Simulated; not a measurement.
# V_N-V_Be in Be3N2 (P6_3/mmc), charge −1, part 2 of 2

How does the lattice of Be3N2 (P6_3/mmc) respond to V_N-V_Be at charge −1, and which states lie at the filling edge? The model is a cell of 120 host atoms with 1 N and 1 Be taken out.

Plane-wave PAW DFT, PBEsol and r2SCAN; relaxation and single points of a defect supercell at fixed charge in a uniform background.

So far: Set-up; Relaxation, PBEsol.

## 2. Relaxation, PBEsol (continued)

Level of this step: plane-wave PAW DFT, PBEsol; relaxation of all atoms of a defect supercell at fixed charge in a uniform background.

The steps of the relaxation:

| step | energy less that of the first step (eV) | largest force component (eV/Å) |
| --- | --- | --- |
| 1 | 0.0000 | 2.2140 |
| 2 | -2.6685 | 1.2167 |
| 3 | -3.8426 | 0.2462 |
| 4 | -3.9094 | 0.1134 |
| 5 | -3.9184 | 0.0288 |
| 6 | -3.9190 | 0.0142 |

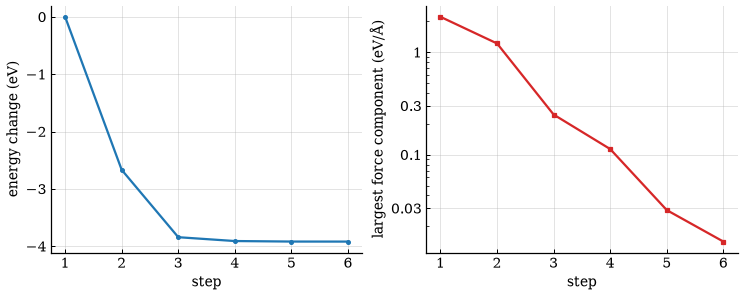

Energy and largest force along the relaxation.

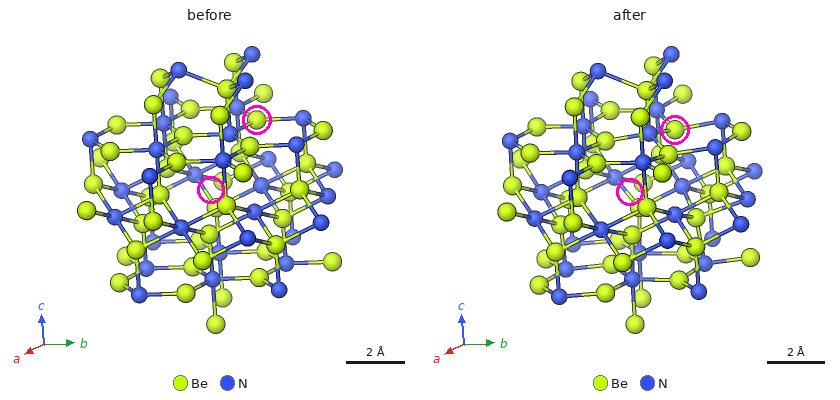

Before and after: the atoms that start within 5 Å of the centre. Be48, which moves most, is ringed if it is among them. A ring with no atom in it marks the empty centre.

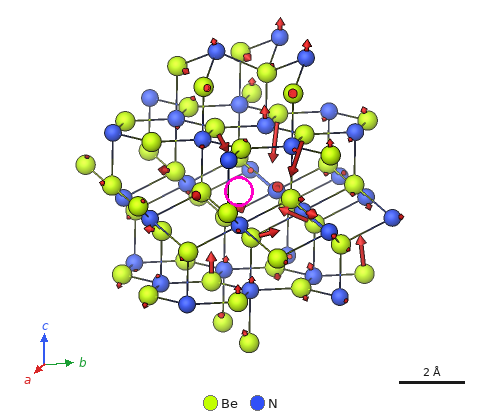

Displacements in the relaxation from the typed sites near the centre, exaggerated; the longest in the cell stands for 0.27 Å. A ring marks the centre wherever it is empty.

The atoms that moved most (Å, from the sites as typed, ahead of the random displacement):

| atom | dx | dy | dz | length |
| --- | --- | --- | --- | --- |
| Be48 | 0.084 | 0.044 | -0.256 | 0.273 |
| Be106 | 0.004 | -0.095 | -0.255 | 0.272 |
| Be99 | 0.176 | -0.102 | 0.096 | 0.225 |
| Be73 | 0.025 | -0.015 | 0.214 | 0.215 |
| Be102 | 0.005 | -0.003 | 0.149 | 0.149 |
| Be42 | -0.139 | 0.009 | 0.043 | 0.146 |
| Be105 | -0.061 | 0.035 | -0.127 | 0.145 |
| Be100 | -0.076 | 0.115 | 0.044 | 0.145 |

The largest force component ends at 0.0142 eV/Å, within the tolerance of 0.02 eV/Å. The energy fell by 3.92 eV, counted from the randomly displaced start.

Neighbours of the ideal centre at the end:

| atom | distance (Å) |
| --- | --- |
| Be42 | 1.846 |
| Be100 | 1.847 |
| Be105 | 2.060 |
| Be6 | 2.284 |
| Be94 | 2.286 |
| N116 | 2.289 |
| N54 | 2.294 |
| N111 | 2.299 |

## 3. Levels and charges at this geometry

Defect states can disperse in a cell of this size, so the energy is taken again at a 2×2×2 shifted mesh, on the relaxed structure. This run also reports how far each state near the gap is spread.

The sampling is now a 2×2×2 shifted mesh.

File qm1.point/input.yaml:

```yaml
crystal:
  checkpoint: "../qm1.relax.run"
  host: checkpoint
total_charge: -1
basis:
  ecutwfc: 420
  xc_grid: 2
hamiltonian:
  xc: pbesol
kpoints:
  mp_grid: { grid: [2, 2, 2], shift: [0.5, 0.5, 0.5] }
scf:
  occupations: { method: fermi_dirac, width: 0.01 }
  max_iter: 80
output:
  forces: true
  eigenvalues: true
  charged_corrections:
    epsilon: [4.54, 4.54, 5.47]
    static_epsilon: [11.71, 11.71, 32.82]
    defect_position: [0.5, 0.583333, 0.539123]
  eigenstates: { localisation: true }
  populations: true
  band_densities: [{ bands: [v1, v1] }, { bands: [c1, c1] }]
  write_density: true
  write_potential: true
  volumetric_format: npy
checkpoint:
  read: "../qm1.relax.run"
  write: "../qm1.point.run"
  compress: false
  write_wavefunctions: false
  write_every: 100000
```

Launch:

```
dft run input.yaml --threads 4 --pin off --max-ram 7536MiB --backend cpu --events-out ev --progress --plain --runs-dir out
```

Numbers of over 12 decimals in the logs are rounded to 6 here.

What it wrote:

```text
[...]
crystal.checkpoint: the structure is that of <dir>, a `relax` run, at its step 6: its result, under pbesol at a charge of -1 e; 118 atoms read, 0 with a starting moment; crystal.structure_sha256 for this input is
[...]
Crystal: 118 atoms, lattice volume = 812.349 Å³
Basis set: ecut = 420 eV, 15933 PW (Γ), exchange–correlation on 144×144×144 points (8 copies of the dense FFT grid, shifted against one another)
Bands: 307, of which v1, the nominal top of the filled ones, is band 189 counted from 1 (188 counted from 0)
Symmetry: 1 space group operations
[...]
k-points: 4 of 8 (time reversal used)
[...]
iter 1 solved again at ethr=2.27e-7 eV; its pass at ethr=3.10e-3 eV (dr2=8.58e-4 eV) is discarded
[...]
SCF iter   6: F=-24323.108073 eV  HF=-24323.108073 eV  |F-HF|=2.68e-9  |Δ(HF+E_count)|=   1.21e-8  Δρ=5.78e-7  dr2=3.57e-9  ethr=1.16e-11  ⟨swp⟩=22.0  Hψ=9588  notcnv=0
SCF 1 converged in 6 iterations: F = -24323.108073 eV  dr2 = 3.57e-9
[...]
SCF converged after 6 iterations
Free energy (F): -24323.108073 eV
[...]
Internal energy: -24323.108073 eV  (E = F + TS)
E sigma→0 (E₀):  -24323.108073 eV
Fermi energy:    9.852850 eV
[...]
--- Forces (eV/Å), atoms counted from 1 ---
  atom   1  Be     0.00076316    -0.00182376     0.00006192
  atom   2  Be    -0.00044830    -0.00277108    -0.00096596
  [... 3 atoms left out ...]
  atom   6  Be     0.00581223    -0.02269728     0.00077829
  [... 35 atoms left out ...]
  atom  42  Be    -0.01558602     0.00101473    -0.00442646
  [... 5 atoms left out ...]
  atom  48  Be    -0.00055715    -0.00133990     0.00206801
  [... 5 atoms left out ...]
  atom  54  N      0.00311229    -0.00410886    -0.00293800
  [... 39 atoms left out ...]
  atom  94  Be     0.01357817     0.01404718     0.00535824
  [... 4 atoms left out ...]
  atom  99  Be    -0.00166192    -0.00383556     0.00237602
  atom 100  Be    -0.00159555     0.02455325    -0.00189922
  [... 4 atoms left out ...]
  atom 105  Be    -0.00562368     0.00259911     0.01618872
  [... 5 atoms left out ...]
  atom 111  N      0.00453569    -0.00741506    -0.00444358
  [... 4 atoms left out ...]
  atom 116  N      0.00199706     0.00284454    -0.00367713
  [... 2 atoms left out ...]
  max |Σ_I F_I| component: 4.29e-5 eV/Å
[...]
F Makov-Payne    = n/a  (the rows are of the electrons' constant alone; dft place-levels tells what screens the charge)
[...]
--- Band table (eV) ---
[...]
[... further k-points left out ...]
--- Löwdin populations: 118 sites ---
  site symbol       q [e]
     0     Be      0.5232
     1     Be      0.5229
  [... 3 atoms left out ...]
     5     Be      0.6386
  [... 35 atoms left out ...]
    41     Be      0.6259
  [... 5 atoms left out ...]
    47     Be      0.5156
  [... 5 atoms left out ...]
    53      N      6.8104
  [... 39 atoms left out ...]
    93     Be      0.6385
  [... 4 atoms left out ...]
    98     Be      0.5207
    99     Be      0.6261
  [... 4 atoms left out ...]
   104     Be      0.5470
  [... 5 atoms left out ...]
   110      N      6.8104
  [... 4 atoms left out ...]
   115      N      6.9019
  [... 2 atoms left out ...]
  spilling = 0.050648 (of n_electrons = 378.000000)
--- Band densities, each state counted as filled ---
  window                                       electrons  max residual (eV)  cut levels
  bands: [v1, v1]                               2.000000            6.4e-10           0
  bands: [c1, c1]                               2.000000             2.0e-5           0
```

Elapsed: 1.9 min, on 4 threads of Arm Neoverse V1, shared host; peak memory 4.6 GiB; 7.3 min of CPU time.

Under PBEsol at a 2×2×2 shifted mesh the largest force component on this structure is 0.10 eV/Å, so it isn't at rest in these settings.

States next to the filling edge at the first k-point, on the run's own zero (eigenstates.tsv). The participation number counts the atoms that a state is spread over, of 118; bands count from 0.

| spin | band | energy (eV) | occupation | participation | largest share on | share |
| --- | --- | --- | --- | --- | --- | --- |
| both | 183 | 7.129 | 2.00 | 53.9 | N113 | 0.05 |
| both | 184 | 7.204 | 2.00 | 40.1 | N116 | 0.11 |
| both | 185 | 7.318 | 2.00 | 14.7 | N116 | 0.21 |
| both | 186 | 7.391 | 2.00 | 11.8 | N116 | 0.26 |
| both | 187 | 7.548 | 2.00 | 23.8 | N116 | 0.15 |
| both | 188 | 8.250 | 2.00 | 19.4 | Be70 | 0.11 |
| both | 189 | 11.647 | 0.00 | 25.8 | Be94 | 0.10 |
| both | 190 | 11.735 | 0.00 | 22.7 | Be100 | 0.10 |
| both | 191 | 12.048 | 0.00 | 90.9 | Be107 | 0.02 |
| both | 192 | 12.122 | 0.00 | 94.1 | Be77 | 0.02 |
| both | 193 | 12.272 | 0.00 | 63.2 | Be42 | 0.05 |

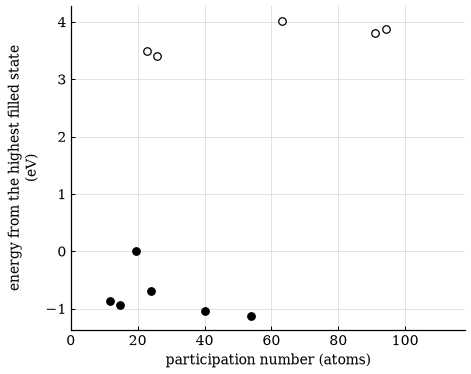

States next to the filling edge at the first k-point: energy against spread. Filled marks are occupied, open marks empty.

Under PBEsol at the first k-point of a 2×2×2 shifted mesh, the highest filled state is spread over 19 of 118 atoms, and the lowest empty one, 3.40 eV above it, is spread over 26 of 118 atoms.

Löwdin populations of the atoms near the centre, and their excess over far atoms of the same element, which can also hold differences between inequivalent host sites (the log counts sites from 0):

| atom | distance from the centre (Å) | electrons | excess |
| --- | --- | --- | --- |
| Be42 | 1.85 | 0.626 | 0.104 |
| Be100 | 1.85 | 0.626 | 0.105 |
| Be105 | 2.06 | 0.547 | 0.025 |
| Be6 | 2.28 | 0.639 | 0.117 |
| Be94 | 2.29 | 0.638 | 0.117 |
| N116 | 2.29 | 6.902 | 0.073 |
| N54 | 2.29 | 6.810 | -0.019 |
| N111 | 2.30 | 6.810 | -0.019 |

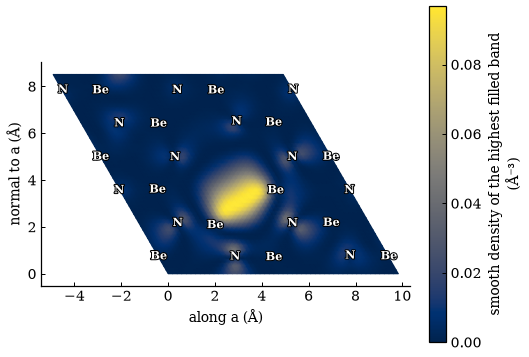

Smooth density of the highest filled band in the ab plane at fractional z = 0.539, through the centre, with atoms of Be and N within 0.45 Å of it.

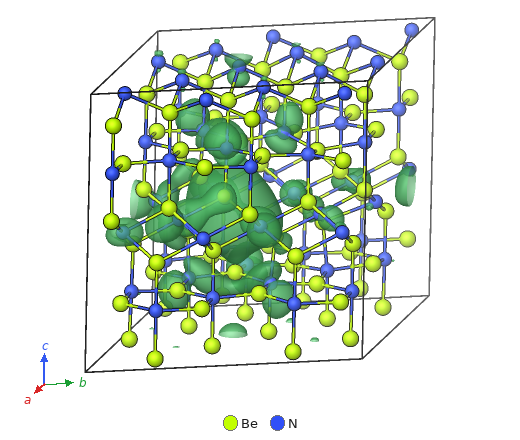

Surface of smooth density of the highest filled band = 0.0091 Å⁻³, which holds about 70 % of the integral of its size.

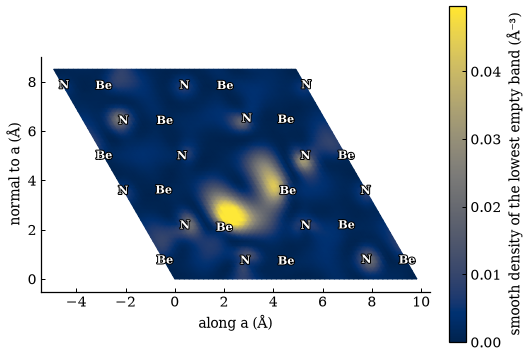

Smooth density of the lowest empty band in the ab plane at fractional z = 0.539, through the centre, with atoms of Be and N within 0.45 Å of it.

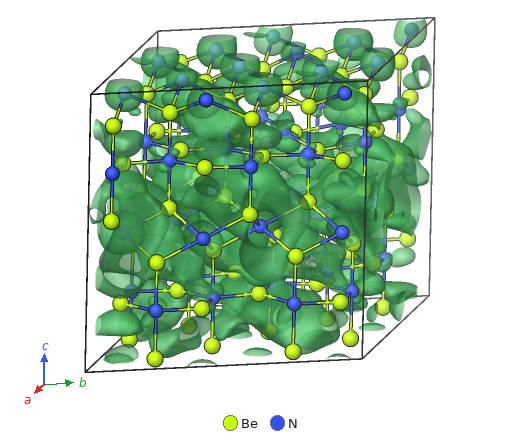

Surface of smooth density of the lowest empty band = 0.0023 Å⁻³, which holds about 70 % of the integral of its size.

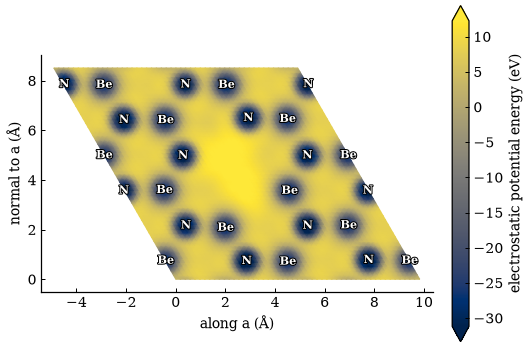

Electrostatic potential energy in the ab plane at fractional z = 0.539, through the centre, with atoms of Be and N within 0.45 Å of it. With pseudopotentials it is smooth inside the atoms' cores, unlike the true potential.

## 4. Levels and charges at this geometry, r2SCAN

r2SCAN on the same structure is run to see how far the result rests on the functional, though not on the errors that semilocal functionals share; the sampling changes too, to one point at (¼, ¼, ¼), so differences hold both changes. This run also reports how far each state near the gap is spread.

The sampling is now one point at (¼, ¼, ¼).

qm1.r2scan/input.yaml, as its differences from qm1.point/input.yaml of step 3:

```diff
@@ -5,8 +5,8 @@
 basis:
-  ecutwfc: 420
+  ecutwfc: 500
   xc_grid: 2
 hamiltonian:
-  xc: pbesol
+  xc: r2scan
 kpoints:
-  mp_grid: { grid: [2, 2, 2], shift: [0.5, 0.5, 0.5] }
+  mp_grid: { grid: [1, 1, 1], shift: [0.25, 0.25, 0.25] }
 scf:
@@ -27,5 +27,5 @@
   volumetric_format: npy
+  elf: true
 checkpoint:
-  read: "../qm1.relax.run"
-  write: "../qm1.point.run"
+  write: "../qm1.r2scan.run"
   compress: false
```

What it wrote:

```text
[...]
Crystal: 118 atoms, lattice volume = 812.349 Å³
Basis set: ecut = 500 eV, 20549 PW (Γ), exchange–correlation on 144×144×144 points (8 copies of the dense FFT grid, shifted against one another)
Bands: 307, of which v1, the nominal top of the filled ones, is band 189 counted from 1 (188 counted from 0)
Symmetry: 1 space group operations
[...]
k-points: 1
[...]
SCF iter   1: F=—  HF=-24833.237648 eV  |F-HF|=—  |Δ(HF+E_count)|=         —  Δρ=7.57e-3  dr2=4.84e-1  dr2_τ=9.88e0  ethr=1.77e-3  ⟨swp⟩=7.0  Hψ=1745  notcnv=0  defer=89
[...]
SCF iter   9: F=-24840.605852 eV  HF=-24840.605852 eV  |F-HF|=7.79e-10  |Δ(HF+E_count)|=   1.11e-8  Δρ=1.09e-6  dr2=9.35e-9  dr2_τ=7.30e-10  ethr=2.65e-11  ⟨swp⟩=25.0  Hψ=3025  notcnv=0
SCF 1 converged in 9 iterations: F = -24840.605852 eV  dr2 = 9.35e-9
[...]
SCF converged after 9 iterations
Free energy (F): -24840.605852 eV
[...]
atom 116  N      0.00973727    -0.00600927     0.09553873
[...]
max |Σ_I F_I| component: 1.04e-2 eV/Å
[...]
--- Band table (eV) ---
[...]
--- Löwdin populations: 118 sites ---
  site symbol       q [e]
     0     Be      0.5069
     1     Be      0.5066
[...]
5     Be      0.6315
[...]
41     Be      0.6163
[...]
47     Be      0.4975
[...]
53      N      6.8632
[...]
93     Be      0.6317
[...]
98     Be      0.5037
    99     Be      0.6156
  [... 4 atoms left out ...]
   104     Be      0.5302
  [... 5 atoms left out ...]
   110      N      6.8642
  [... 4 atoms left out ...]
   115      N      6.9538
  [... 2 atoms left out ...]
  spilling = 0.047193 (of n_electrons = 378.000000)
--- Band densities, each state counted as filled ---
  window                                       electrons  max residual (eV)  cut levels
  bands: [v1, v1]                               2.000000            6.8e-10           0
  bands: [c1, c1]                               2.000000             1.2e-4           0
[key lines of the parts left out:]
Fermi energy:    10.205815 eV
```

Wall time 45 s (4 threads); peak memory 2.1 GiB.

Under r2SCAN at one point at (¼, ¼, ¼) the largest force component on this structure is 0.10 eV/Å.

Under r2SCAN at one point at (¼, ¼, ¼), the highest filled state is spread over 18 of 118 atoms, and the lowest empty one, 3.88 eV above it, is spread over 20 of 118 atoms.

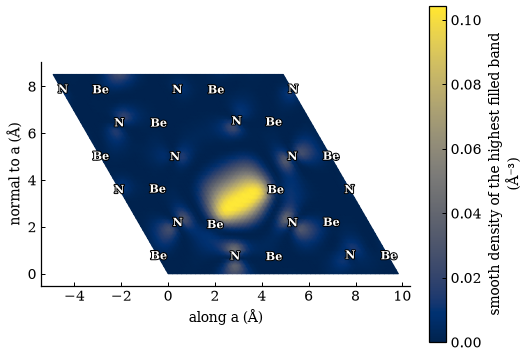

Smooth density of the highest filled band in the ab plane at fractional z = 0.539, through the centre, with atoms of Be and N within 0.45 Å of it.

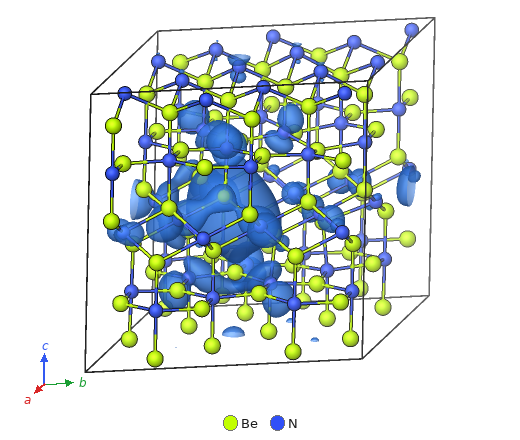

Surface of smooth density of the highest filled band = 0.01 Å⁻³, which holds about 70 % of the integral of its size.

## 5. What came out

```
charge                                                                     : −1
total moment                                                               : none, the run has no spin polarisation
energy gained in the first finished relaxation of this state as set up     : 3.92 eV, from the randomly displaced start
largest displacement from the ideal sites (PBEsol)                         : 0.27 Å
atoms nearest to the centre (PBEsol)                                       : Be 1.85, Be 1.85, Be 2.06, Be 2.28, Be 2.29, N 2.29, N 2.29, N 2.30 Å
correction by place-levels, image charge and alignment (PBEsol)            : 0.35 eV
highest filled state at the first k-point (PBEsol, 2×2×2 shifted mesh)     : spread over 19 of 118 atoms
lowest empty state at the first k-point (PBEsol, 2×2×2 shifted mesh)       : 3.40 eV above it, spread over 26 of 118 atoms
highest filled state at the first k-point (r2SCAN, one point at (¼, ¼, ¼)) : spread over 18 of 118 atoms
lowest empty state at the first k-point (r2SCAN, one point at (¼, ¼, ¼))   : 3.88 eV above it, spread over 20 of 118 atoms
```

What this shows: At charge −1 the cell relaxes by 3.92 eV from its start (a figure that depends in part on that start) in its first finished relaxation; after the last one (PBEsol) atoms stand up to 0.27 Å from the ideal sites; at the first k-point (PBEsol, 2×2×2 shifted mesh) the highest filled state is spread over 19 of 118 atoms and the lowest empty one lies 3.40 eV above it. place-levels (PBEsol) holds charge −1 at 0 μB (lowest) and 2 μB (2.81 eV over the lowest), and puts (0/−1) at 1.05 eV (no change of the lowest state) above the valence top, with a gap of 3.25 eV. The energy fell by 3.919 eV from the randomly displaced start; against the sites as typed, Be48 ends farthest off, by 0.27 Å. Under PBEsol at a 2×2×2 shifted mesh the largest force component on this structure is 0.10 eV/Å, so it isn't at rest in these settings. Against a neutral run at the same places, place-levels reads the difference in charge as narrow (1.42 Å where it is widest against the cell, wide from 1.47 Å); the carrier so read can be that of either run. What this leaves open (PBEsol results): PBEsol makes the gap too small and tends to spread out bound carriers; force components of up to 0.10 eV/Å remain in a run at the final settings.

[Logs are printed without paths, hosts, clocks, repeated set-up lines and the standing remarks that a program may print on its own settings, such as how far it seeks lower states.]

[Hosts, paths, dates, database ids (printed as entryN), source tags and the programs' standing remarks are cut or masked in the printed files.]

[A defect's name tells the site on which it was built; relaxed atoms can leave that site.]

[For some hosts the program warned that the k-mesh of the response run may be too coarse for force constants and the static dielectric constant; such warnings are not shown here.]
